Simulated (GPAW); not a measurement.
# Angle-resolved view of bilayer GaS

How far below the vacuum do the levels of bilayer GaS lie, and where along the normal do they sit?

Method: DFT, PBEsol, PAW datasets of GPAW, plane waves, scalar-relativistic, in GPAW 26.7.0.

### Step 1. The structure

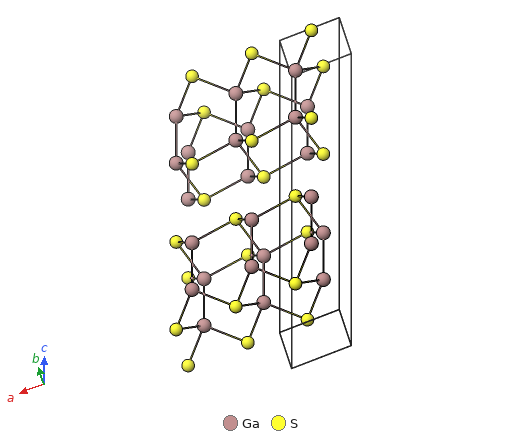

The starting structure, seen from a free direction (gallium pink, sulfur yellow). 3×2×1 cells are drawn.

Coordinates:

```cif
data_structure
_symmetry_space_group_name_H-M 'P 1'
_symmetry_Int_Tables_number 1
_cell_length_a 3.5850
_cell_length_b 3.5850
_cell_length_c 15.5000
_cell_angle_alpha 90.000
_cell_angle_beta 90.000
_cell_angle_gamma 120.000
_cell_volume 172.52
loop_
_atom_site_label
_atom_site_type_symbol
_atom_site_fract_x
_atom_site_fract_y
_atom_site_fract_z
_atom_site_occupancy
Ga1 Ga 0.66667 0.33333 0.83000 1
Ga2 Ga 0.33333 0.66667 0.33000 1
Ga3 Ga 0.66667 0.33333 0.67000 1
Ga4 Ga 0.33333 0.66667 0.17000 1
S5 S 0.66667 0.33333 0.40000 1
S6 S 0.33333 0.66667 0.90000 1
S7 S 0.66667 0.33333 0.10000 1
S8 S 0.33333 0.66667 0.60000 1
```

### Step 2. The crystal that the slab is cut from

The crystal itself, as given and without relaxation, is the reference for what the surface changes.

File run.py:

```python
import json
import numpy as np
from ase import Atoms
from ase.parallel import paropen
from gpaw import GPAW, PW, FermiDirac, Mixer, MixerDif, setup_paths

setup_paths.insert(0, '.')
atoms = Atoms(['Ga', 'Ga', 'Ga', 'Ga', 'S', 'S', 'S', 'S'],
              cell=[[3.585, 0.0, 0.0], [-1.7925, 3.104701, 0.0], [0.0, 0.0, 15.5]],
              scaled_positions=[[0.666667, 0.333333, 0.83], [0.333333, 0.666667, 0.33], [0.666667, 0.333333, 0.67], [0.333333, 0.666667, 0.17], [0.666667, 0.333333, 0.4], [0.333333, 0.666667, 0.9], [0.666667, 0.333333, 0.1], [0.333333, 0.666667, 0.6]],
              pbc=(True, True, True))
params = dict(mode=PW(420),
              xc='PBEsol',
              kpts={'size': (12, 12, 2), 'gamma': True},
              occupations=FermiDirac(0.02),
              nbands=-12,
              maxiter=200,
              txt='gs.txt')
atoms.calc = calc = GPAW(**params)
atoms.get_potential_energy()
ef = calc.get_fermi_level()
nk, ns = len(calc.get_ibz_k_points()), calc.get_number_of_spins()
out = dict(free=atoms.get_potential_energy(force_consistent=True), ef=ef, nel=calc.get_number_of_electrons(), cell=atoms.cell[:], frac=atoms.get_scaled_positions(wrap=False),
           eig=[[calc.get_eigenvalues(k, s) for k in range(nk)] for s in range(ns)], forces=atoms.get_forces(apply_constraint=False))
out['site_potential'] = calc.get_atomic_electrostatic_potentials()
dense = calc.fixed_density(kpts={'size': (12, 12, 2), 'gamma': True}, txt='dos.txt')
out['eig_dense'] = [[dense.get_eigenvalues(k, s) for k in range(len(dense.get_ibz_k_points()))] for s in range(ns)]
dos = dense.dos(shift_fermi_level=False)
e = ef + np.arange(-30, 12, 0.05)
out['e'], out['dos'] = e - ef, dos.raw_dos(e, width=0.1)
with paropen('out.json', 'w') as f:
    json.dump(out, f, default=lambda a: a.tolist())
```

Command:

```
gpaw-setup -f PBEsol Ga > setup.log
gpaw-setup -f PBEsol S > setup.log
OMP_NUM_THREADS=1 mpirun -n 4 gpaw python run.py > run.log
```

Numbers of over 12 decimals in the logs are rounded to 6 here.

The program printed:

```text
__  _  _
 | _ |_)|_||  |
 |__||  | ||/\| - 26.7.0

units:  Angstrom and eV
cores:  4
OpenMP: True

Versions:

Paths:

Git-hashes:

OMP_NUM_THREADS: 1

Environment variables:
  GPAW_CPUPY:          False
  GPAW_DEBUG:          False
  GPAW_MPI_BACKEND:    cgpaw
  GPAW_MPI_OPTIONS:    None
  GPAW_NO_C_EXTENSION: False
  GPAW_NO_GPU_MPI:     False
  GPAW_TRACE:          False
  GPAW_USE_GPUS:       False

Input parameters:
  mode=PW(ecut=420.0),
  kpts=MonkhorstPack(size=(12, 12, 2), gamma=True),
  maxiter=200,
  nbands=-12,
  occupations=Occupations(name='fermi-dirac', width=0.02, fixmagmom=False),
  xc=XC(name='PBEsol')

Diagonalizing LCAO Hamiltonian
Converting LCAO to pw mode

        S

           Ga

        S  Ga

        Ga S

        Ga

           S

Atoms  # Å, Bohr magnetons
|   | symbol |         x |        y |         z |    initial magnetic moments |
|---|--------|-----------|----------|-----------|-----------------------------|
| 0 |     Ga |  1.792502 | 1.034899 | 12.865000 | ( 0.0000,  0.0000,  0.0000) |
| 1 |     Ga | -0.000002 | 2.069802 |  5.115000 | ( 0.0000,  0.0000,  0.0000) |
| 2 |     Ga |  1.792502 | 1.034899 | 10.385000 | ( 0.0000,  0.0000,  0.0000) |
| 3 |     Ga | -0.000002 | 2.069802 |  2.635000 | ( 0.0000,  0.0000,  0.0000) |
| 4 |      S |  1.792502 | 1.034899 |  6.200000 | ( 0.0000,  0.0000,  0.0000) |
| 5 |      S | -0.000002 | 2.069802 | 13.950000 | ( 0.0000,  0.0000,  0.0000) |
| 6 |      S |  1.792502 | 1.034899 |  1.550000 | ( 0.0000,  0.0000,  0.0000) |
| 7 |      S | -0.000002 | 2.069802 |  9.300000 | ( 0.0000,  0.0000,  0.0000) |

Unit cell  # Å
| periodic |         x |        y |         z |   lengths |     angles |
|----------|-----------|----------|-----------|-----------|------------|
|      yes |  3.585000 | 0.000000 |  0.000000 |  3.585000 |  90.000000 |
|      yes | -1.792500 | 3.104701 |  0.000000 |  3.585000 |  90.000000 |
|      yes |  0.000000 | 0.000000 | 15.500000 | 15.500000 | 120.000001 |

Number of symmetries: 2
Symmetry operations  # r_c * U_cc + t_c -> r_c
|   | kind |            matrix            |
|---|------|------------------------------|
| 0 |  E   |  1, 0, 0,  0, 1, 0,  0, 0, 1 |
| 1 |  i   | -1, 0, 0,  0,-1, 0,  0, 0,-1 |

BZ-sampling:
  Number of BZ points: 288
  Number of IBZ points: 148

  Monkhorst-Pack size: [12, 12, 2]
  Monkhorst-Pack shift: [0.041667, 0.041667, 0.25]

K-points  # in reciprocal-cell coordinates
|     |                                coordinates |     weight |
|-----|--------------------------------------------|------------|
|   0 | ( -0.00000000,  -0.00000000,   0.00000000) | 0.00347222 |
|   1 | ( -0.00000000,  -0.00000000,   0.50000000) | 0.00347222 |
|   2 | ( -0.00000000,   0.08333333,   0.00000000) | 0.00694444 |
|   3 | ( -0.00000000,   0.08333333,   0.50000000) | 0.00694444 |
|   4 | ( -0.00000000,   0.16666667,   0.00000000) | 0.00694444 |
|   5 | ( -0.00000000,   0.16666667,   0.50000000) | 0.00694444 |
|   6 | ( -0.00000000,   0.25000000,   0.00000000) | 0.00694444 |
|   7 | ( -0.00000000,   0.25000000,   0.50000000) | 0.00694444 |
|   8 | ( -0.00000000,   0.33333333,   0.00000000) | 0.00694444 |
|   9 | ( -0.00000000,   0.33333333,   0.50000000) | 0.00694444 |
| ... |                                            |            |
| 147 | (  0.50000000,   0.50000000,   0.50000000) | 0.00347222 |

Plane wave coefficients: 3420
Cutoff: 420.0 eV

Spin-components: 1 (collinear spins)
Bands:           30
Projectors:      40
Spin-degeneracy: 2
Datatype:        complex128

  Storage: CPU
  Wave functions: 236_776_320 bytes (59_194_080 per core)
  Projectors: 213_098_688 bytes (53_274_672 per core)

Parallelization:
  kpt:    4
  domain: 1
  band:   1

Density:
  Valence electrons: 36.0
  Components: 1
  Grid points: [18 18 75]
  Charge: 0.0  # |e|

Potential:
  Grid points: [18 18 75]

species:
  Ga:
    name:    Gallium
    Z:       31.0
    valence: 3
    core:    28
    charge:  0.0  # [|e|]
    compensation charges:
      type: gauss
      rc: 0.37  # [Å]
      lmax: 2
    cutoffs:
      filter: 2.06  # [Å]
      core: 4.17  # [Å]
    projectors
    | kind |    occ | energy [eV] | rcut [Å] |
    |------|--------|-------------|----------|
    |   4s |  2.000 |      -8.959 |    1.164 |
    |   4p |  1.000 |      -2.572 |    1.164 |
    |    s |        |      18.252 |    1.164 |
    |    p |        |      24.640 |    1.164 |
    |    d |        |       0.000 |    1.164 |

    Using partial waves for Ga as LCAO basis

  S:
    name:    Sulfur
    Z:       16.0
    valence: 6
    core:    10
    charge:  0.0  # [|e|]
    compensation charges:
      type: gauss
      rc: 0.24  # [Å]
      lmax: 2
    cutoffs:
      filter: 1.77  # [Å]
      core: 1.66  # [Å]
    projectors
    | kind |    occ | energy [eV] | rcut [Å] |
    |------|--------|-------------|----------|
    |   3s |  2.000 |     -17.192 |    0.974 |
    |   3p |  4.000 |      -6.978 |    0.979 |
    |    s |        |      10.020 |    0.974 |
    |    p |        |      20.234 |    0.979 |
    |    d |        |       0.000 |    0.900 |

    Using partial waves for S as LCAO basis

Reference energy: -254738.538894  # eV

eigensolver:
  PPCG
  Converge bands: occupied
  niter=2

density mixing:
  MSR1-Mixer
  Pratt-step length: 0.05
  Maximum mixing coefficient: 0.75
  Old densities: 10
  SVD Regularization: 0.005
  Good broyden scale: 1.0
  Trust region scale: 1.0
  Backstep threshold: 4.0
  History deletion threshold: 6.0
  Fourier metric: weight=20.0, sigma=0.015

occupation numbers:
  Fermi-Dirac:
    width: 0.0200  # eV

poisson solver:
  ecut: 3360.0  # eV

xc functional:
  name: PBEsol with 2 nearest neighbor stencil

Initialization done in: 3.995 s

convergence criteria:
- Maximum [total energy] change in last 3 cyles: 0.0005 eV / valence electron
- Maximum integral of absolute [dens]ity change: 0.0001 electrons / valence electron
- Maximum integral of absolute [eigenst]ate change: 4e-08 eV^2 / valence electron
maximum number of iterations: 200

SCF iterations
|iter     |     time |      energy | eigst |  dens |
|---------|----------|-------------|-------|-------|
|iter:   1|       0s |  -36.570765 | -0.21 |       |
|iter:   2|       8s |  -36.464402 | -1.83 | -0.94 |
|iter:   3|      15s |  -36.049661 | -1.62 | -0.98 |
|iter:   4|      22s |  -35.931061 | -2.07 | -1.36 |
|iter:   5|      30s |  -35.921828 | -3.14 | -1.75 |
|iter:   6|      37s |  -35.918424c| -3.72 | -2.07 |
|iter:   7|      44s |  -35.918447c| -5.03 | -2.80 |
|iter:   8|      52s |  -35.918496c| -5.89 | -3.48 |
|iter:   9|      59s |  -35.918447c| -6.23 | -3.39 |
|iter:  10|      66s |  -35.918448c| -7.53c| -4.04c|

Converged in 10 steps
SCF loop duration: 72.619 s (7.262 s/step)
Energy contributions relative to reference atoms: (reference = -254738.538894)

Energy contributions:
  Kinetic:          76.056248
  Coulomb:         -68.722186
  Zero:              0.239007
  External:          0.000000
  Xc:              -43.491517
  Entropy:          -0.000000
  Spinorbit:         0.000000
  ----------------------------
  Free energy:     -35.918448
  Extrapolated:    -35.918448

dipole moment: (-0.000052, -0.000090, -0.000450)  # |e|*Ang

Fermi level: 4.991
Eigenvalues  # (at kpt = [-0.000, -0.000, 0.000])
| band index |      eig [eV] | occ [0-2] |
|------------|---------------|-----------|
|          0 |        -9.872 |     2.000 |
|        ... |               |           |
|         10 |         2.839 |     2.000 |
|         11 |         2.839 |     2.000 |
|         12 |         2.861 |     2.000 |
|         13 |         2.861 |     2.000 |
|         14 |         2.911 |     2.000 |
|         15 |         2.953 |     2.000 |
|         16 |         2.953 |     2.000 |
|         17 |         4.416 |     2.000 |
|         18 |         5.974 |     0.000 |
|         19 |         6.686 |     0.000 |
|         20 |         7.133 |     0.000 |
|         21 |         7.348 |     0.000 |
|         22 |         9.003 |     0.000 |
|         23 |         9.003 |     0.000 |
|         24 |         9.124 |     0.000 |
|         25 |         9.124 |     0.000 |
|        ... |               |           |
|         29 |        10.289 |     0.000 |

Gap: 1.453 eV
Transition (v -> c):
  (s=0, k=0, n=17, [-0.00, -0.00, 0.00]) -> (s=0, k=146, n=18, [0.50, 0.50, 0.00])
Direct/indirect transitions are different
Direct gap: 1.558 eV
Transition at: (s=0, k=0, n=17, [-0.00, -0.00, 0.00])

Forces  # eV/Ang
|        x |        y |        z |
|----------|----------|----------|
| -0.00003 |  0.00002 | -0.37188 |  # Ga   0
|  0.00003 | -0.00002 | -0.37179 |  # Ga   1
| -0.00003 |  0.00002 |  0.37179 |  # Ga   2
|  0.00003 | -0.00002 |  0.37188 |  # Ga   3
| -0.00003 |  0.00002 |  0.11082 |  # S    4
|  0.00003 | -0.00002 |  0.10729 |  # S    5
| -0.00003 |  0.00002 | -0.10729 |  # S    6
|  0.00003 | -0.00002 | -0.11082 |  # S    7

Force computation time: 0.763  # s

timing:  # [seconds]
  Total:  117.421  # ━━━━━━━━━━━━━━━━━━━━━━━━━━━━━━━━━━━━━━━━━━━━━━━━━━━━━━━━
  Init:     3.446  # ━╸
  SCF:     72.619  # ━━━━━━━━━━━━━━━━━━━━━━━━━━━━━━━━━━╸
  Forces:   0.763  # ╸

Max RSS: 429.160  # MiB
```

It took 2 min on 4 MPI ranks of Intel Xeon Platinum 8259CL at 2.50GHz (Skylake/Cascade Lake), shared host; 8 min of CPU time.

This step gave:

* free energy: -35.92 eV
* Fermi energy: 4.991 eV
* gap on the k-mesh: 1.453 eV

The DOS has structure finer than the step of the table below, so its rows give means over 1 eV, whole bins alone (the curve runs from -15.5 to 4.62 eV). Peaks (eV: height): -12.7: 8.98, -6.6: 8.87, -4.2: 7.55, -3.0: 8.79, -2.5: 8.63, 2.8: 6.45, 4.2: 7.88.

DOS against E, zero at the valence-band maximum; means over each step:

```
E (eV)  DOS (states/eV/cell)
   -14                  1.83
   -13                  5.64
   -12                 0.525
   -11                     0
   -10                     0
    -9                     0
    -8                 0.290
    -7                  4.42
    -6                  1.84
    -5                  1.61
    -4                  5.24
    -3                  6.70
    -2                  5.37
    -1                  2.29
     0                 0.245
     1                0.0468
     2                  3.40
     3                  4.43
     4                  3.99
```

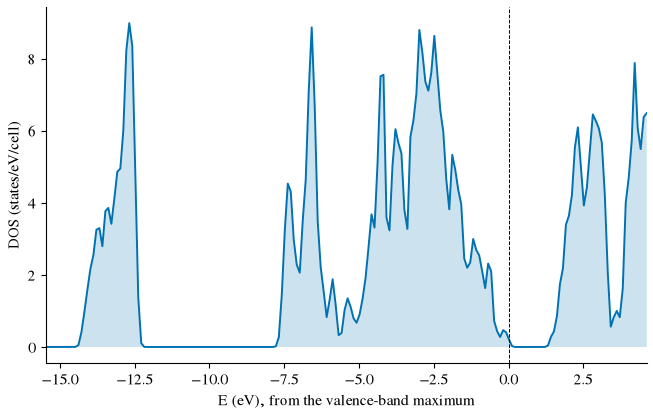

DOS, plotted against E.

(Continued in part 2 of 4.)

[Logs are printed without paths, hosts, clocks, repeated set-up lines and the standing remarks that a program may print on its own settings, such as how far it seeks lower states.]

[Hosts, paths, dates, database ids (printed as entryN), source tags and the programs' standing remarks are cut or masked in the printed files.]

[Maps of the electrostatic potential energy from the unnamed code leave out the sawtooth potential of an applied field or a dipole correction, so their vacuum need not be flat; work functions include it.]
